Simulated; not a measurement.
# C₃H₇N: a spread of methods and bases, part 2 of 2

Gaussian basis; the settings change from run to run. The steps go on from the part before.

### Step 8. B2PLYP/def2-TZVPP

Set apart from the defaults: relativity set to none, high accuracy.

File in.yaml:

```yaml
crystal:
  periodic: [false, false, false]
  atoms:
    - {symbol: C, position_ang: [-0.691019, 0.464456, -0.499612]}
    - {symbol: C, position_ang: [-0.588682, -0.335994, 0.807952]}
    - {symbol: N, position_ang: [0.659008, -0.930963, 0.303113]}
    - {symbol: C, position_ang: [0.809266, 0.173058, -0.658208]}
    - {symbol: H, position_ang: [-1.290967, -0.050079, -1.250297]}
    - {symbol: H, position_ang: [-1.001516, 1.506057, -0.434019]}
    - {symbol: H, position_ang: [-0.451455, 0.323060, 1.676329]}
    - {symbol: H, position_ang: [-1.381415, -1.054202, 1.033165]}
    - {symbol: H, position_ang: [1.405162, -1.034458, 0.978620]}
    - {symbol: H, position_ang: [1.424447, 1.006155, -0.291105]}
    - {symbol: H, position_ang: [1.172570, -0.124189, -1.645439]}
basis:
  gaussian: {orbitals: def2-TZVPP}
hamiltonian: {xc: {name: B2PLYP}, pseudopotentials: {relativity: none}}
accuracy: high
```

On the command line:

```sh
$ dft run in.yaml --threads 2 --pin off --events-out ev --progress --plain --max-ram 4352MiB
```

What it wrote:

```text
Functional definition: B2PLYP
  name "B2PLYP"
  cite "Grimme, J. Chem. Phys. 124, 034108 (2006) doi:10.1063/1.2148954"
  cite "Becke, Phys. Rev. A 38, 3098 (1988) doi:10.1103/PhysRevA.38.3098"
  cite "Lee, Yang & Parr, Phys. Rev. B 37, 785 (1988) doi:10.1103/PhysRevB.37.785"
  parameter a = 0.53
  parameter c = 0.27
  exchange = (1 - a)*b88_x + a*exact_x
  correlation = (1 - c)*lyp_c + c*(mp2_os + mp2_ss)
3977 factors; integrals over basis functions are off by at most 3.7e-9 eV
mean field evaluation 1: about -4699.5871 eV, gradient 5.0e1 eV
mean field evaluation 2: about -4699.5846 eV, gradient 5.0e1 eV
mean field evaluation 4: about -4705.1113 eV, gradient 3.9e0 eV
mean field evaluation 8: about -4705.1418 eV, gradient 4.6e-1 eV
mean field evaluation 16: about -4705.1422 eV, gradient 4.6e-5 eV
mean field -4705.14218592 eV, -172.9107860725 hartree, gradient 6.7e-8 eV, S^2 0.000000; 0 other end points of the search recorded, 0 dependent functions left out
4 core orbitals not correlated: weight in the atoms' cores, before any rotation towards them, 1.000 or more for the frozen orbitals, at most 0.000 for the correlated occupied ones
reference -4705.14221344 eV, -172.9107870842 hartree; 12, 12 occupied and 206, 206 virtual orbitals, 3977 factors
second order -23.72599115 eV of doubles, -0.00000000 eV of singles
Total energy: -4711.54823105 eV, -173.1462038891 hartree
```

Run time: 28 s. Hardware: 2 threads of Arm Neoverse V1, shared host; peak memory 1.4 GiB.

### Step 9. B2GP-PLYP/cc-pVDZ

This run has the search for lower states set to light.

in.yaml: that of step 8 with these lines changed.

```diff
@@ -15,4 +15,5 @@
 basis:
-  gaussian: {orbitals: def2-TZVPP}
-hamiltonian: {xc: {name: B2PLYP}, pseudopotentials: {relativity: none}}
-accuracy: high
+  gaussian: {orbitals: cc-pVDZ}
+hamiltonian: {xc: {name: B2GP-PLYP}}
+scf: {lower_state_search: light}
+output: {forces: true}
```

Same command.

What it wrote:

```text
Functional definition: B2GP-PLYP
  name "B2GP-PLYP"
  cite "Karton, Tarnopolsky, Lamère, Schatz & Martin, J. Phys. Chem. A 112, 12868 (2008) doi:10.1021/jp801805p"
  cite "Becke, Phys. Rev. A 38, 3098 (1988) doi:10.1103/PhysRevA.38.3098"
  cite "Lee, Yang & Parr, Phys. Rev. B 37, 785 (1988) doi:10.1103/PhysRevB.37.785"
  parameter a = 0.65
  parameter c = 0.36
  exchange = (1 - a)*b88_x + a*exact_x
  correlation = (1 - c)*lyp_c + c*(mp2_os + mp2_ss)
830 factors; integrals over basis functions are off by at most 1.3e-3 eV
mean field evaluation 1: about -4698.0264 eV, gradient 3.5e1 eV
mean field evaluation 2: about -4698.0224 eV, gradient 3.5e1 eV
mean field evaluation 4: about -4700.9397 eV, gradient 2.7e0 eV
mean field evaluation 8: about -4700.9567 eV, gradient 3.3e-2 eV
mean field evaluation 16: about -4700.9567 eV, gradient 4.9e-6 eV
mean field -4700.95673633 eV, -172.7569736372 hartree, gradient 4.9e-6 eV, S^2 0.000000; 0 other end points of the search recorded, 0 dependent functions left out
4 core orbitals not correlated: weight in the atoms' cores, before any rotation towards them, 1.000 or more for the frozen orbitals, at most 0.000 for the correlated occupied ones
reference -4700.95683695 eV, -172.7569773348 hartree; 12, 12 occupied and 75, 75 virtual orbitals, 830 factors
second order -18.50684476 eV of doubles, -0.00000000 eV of singles
the calculation of the forces begins
Total energy: -4707.61930106 eV, -173.0018183750 hartree
Atom 0 at    -0.691019     0.464456    -0.499612 Å, force    -0.045441     0.031583    -0.032361 eV/Å
Atom 1 at    -0.588682    -0.335994     0.807952 Å, force     0.013581    -0.003815     0.108367 eV/Å
Atom 2 at     0.659008    -0.930963     0.303113 Å, force    -0.094087    -0.364853    -0.216387 eV/Å
Atom 3 at     0.809266     0.173058    -0.658208 Å, force     0.104475     0.029283     0.013038 eV/Å
Atom 4 at    -1.290967    -0.050079    -1.250297 Å, force    -0.131929    -0.124892    -0.169153 eV/Å
Atom 5 at    -1.001516     1.506057    -0.434019 Å, force    -0.080069     0.255272     0.012287 eV/Å
Atom 6 at    -0.451455     0.323060     1.676329 Å, force    -0.005660     0.155477     0.194022 eV/Å
Atom 7 at    -1.381415    -1.054202     1.033165 Å, force    -0.184715    -0.153599     0.067910 eV/Å
Atom 8 at     1.405162    -1.034458     0.978620 Å, force     0.198193     0.022171     0.196670 eV/Å
Atom 9 at     1.424447     1.006155    -0.291105 Å, force     0.130984     0.205235     0.050711 eV/Å
Atom 10 at     1.172570    -0.124189    -1.645439 Å, force     0.094668    -0.051863    -0.225104 eV/Å
Dipole moment:     0.039985     0.206069     0.109672 e Å
```

Run time: 4.8 s. Hardware: 2 threads of Arm Neoverse V1, shared host.

Largest force 0.435 eV/Å, dipole 1.14 D.

### Step 10. wPBEh/STO-3G

Set apart from the defaults: coordinates scaled by 0.92, a grid of angular degree 11.

File in.yaml:

```yaml
crystal:
  periodic: [false, false, false]
  atoms:
    - {symbol: C, position_ang: [-0.635737, 0.427300, -0.459643]}
    - {symbol: C, position_ang: [-0.541587, -0.309115, 0.743316]}
    - {symbol: N, position_ang: [0.606287, -0.856486, 0.278864]}
    - {symbol: C, position_ang: [0.744524, 0.159213, -0.605551]}
    - {symbol: H, position_ang: [-1.187690, -0.046073, -1.150273]}
    - {symbol: H, position_ang: [-0.921395, 1.385573, -0.399297]}
    - {symbol: H, position_ang: [-0.415338, 0.297215, 1.542223]}
    - {symbol: H, position_ang: [-1.270902, -0.969866, 0.950512]}
    - {symbol: H, position_ang: [1.292749, -0.951701, 0.900330]}
    - {symbol: H, position_ang: [1.310491, 0.925663, -0.267816]}
    - {symbol: H, position_ang: [1.078765, -0.114253, -1.513803]}
basis:
  gaussian: {orbitals: STO-3G, final_grid: {core_spheres: 5, valence_spheres: 4, degree: 11}}
hamiltonian: {xc: {name: wPBEh}}
```

Launched as before.

What it wrote:

```text
Functional definition: wPBEh
  name "wPBEh"
  cite "Heyd, Scuseria & Ernzerhof, J. Chem. Phys. 118, 8207 (2003) doi:10.1063/1.1564060"
  cite "Krukau, Vydrov, Izmaylov & Scuseria, J. Chem. Phys. 125, 224106 (2006) doi:10.1063/1.2404663"
  cite "Heyd & Scuseria, J. Chem. Phys. 120, 7274 (2004) doi:10.1063/1.1668634"
  cite "Ernzerhof & Perdew, J. Chem. Phys. 109, 3313 (1998) doi:10.1063/1.476928"
  cite "Perdew, Burke & Ernzerhof, Phys. Rev. Lett. 77, 3865 (1996) doi:10.1103/PhysRevLett.77.3865"
  parent pbe
  parameter a = 0.25
  parameter omega = 0.11/bohr
  exchange = wpbe_x - a*pbe_x_sr(omega) + a*exact_x_sr(omega)
  correlation = pbe_c
380 factors; integrals over basis functions are off by at most 4.9e-5 eV
68 factors; integrals over basis functions are off by at most 1.9e-7 eV
mean field evaluation 1: about -4647.3407 eV, gradient 1.2e1 eV
mean field evaluation 2: about -4647.5550 eV, gradient 9.4e0 eV
mean field evaluation 4: about -4647.7748 eV, gradient 9.4e-2 eV
mean field evaluation 8: about -4647.6984 eV, gradient 1.1e-3 eV
mean field -4647.69837192 eV, -170.7997648448 hartree, gradient 5.3e-5 eV, S^2 0.000000; 0 other end points of the search recorded, 0 dependent functions left out
reference -4647.69842243 eV, -170.7997667011 hartree; 16, 16 occupied and 11, 11 virtual orbitals, 380 factors
Total energy: -4647.69842243 eV, -170.7997667011 hartree
```

It took 0.35 s on 2 threads of Arm Neoverse V1, shared host.

### Step 11. The runs in one table

| level | charge | multiplicity | geometry | functions | energy (eV) | time |
| --- | --- | --- | --- | --- | --- | --- |
| B97M-V/6-31G | -1 | 2 | relaxed | 50 | -4707.918 | 12 s |
| CAM-B3LYP/aug-pcseg-2 | 0 | 1 | shaken | 345 | -4690.011 | 18 s |
| wB97M-V/cc-pVDZ | 0 | 1 | shaken | 91 | -4711.143 | 6 s |
| PBE/aug-cc-pVTZ | 1 | 2 | relaxed | 345 | -4701.006 | 23 s |
| rPW86-PBE/cc-pVTZ | 0 | 1 | relaxed | 218 | -4723.138 | 61 s |
| B97M-V/ANO-RCC-VTZP | 0 | 1 | relaxed | 218 | -4717.884 | 12 s |
| B2PLYP/def2-TZVPP | 0 | 1 | relaxed | 222 | -4711.548 | 28 s |
| B2GP-PLYP/cc-pVDZ | 0 | 1 | relaxed | 91 | -4707.619 | 4.8 s |
| wPBEh/STO-3G | 0 | 1 | scaled | 27 | -4647.698 | 0.35 s |

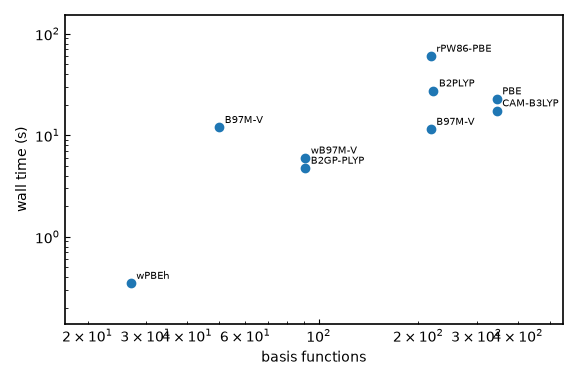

Wall time against the number of basis functions (shared host).

### Step 12. Results

This closing draws on all 2 parts.

| quantity | value |
| --- | --- |
| runs | 9 |
| quickest | wPBEh/STO-3G, 0.35 s |
| slowest | rPW86-PBE/cc-pVTZ, 61 s |
| spread of total energies, same state and geometry | 15.5 eV |
| dipole, same state and geometry | 1.11 to 1.14 D |

rPW86-PBE/cc-pVTZ took 173 times as long as wPBEh/STO-3G. The jobs differ in tasks and options as well as level. Total energies at one charge and spin differ by 16 eV between levels, so only differences within one level mean anything. At the PBE0-D4/def2-TZVP geometry and in the same state, runs without warnings or point charges leave forces up to 0.64 eV/Å (rPW86-PBE/cc-pVTZ), against 70.9 eV/Å where the atoms were moved.
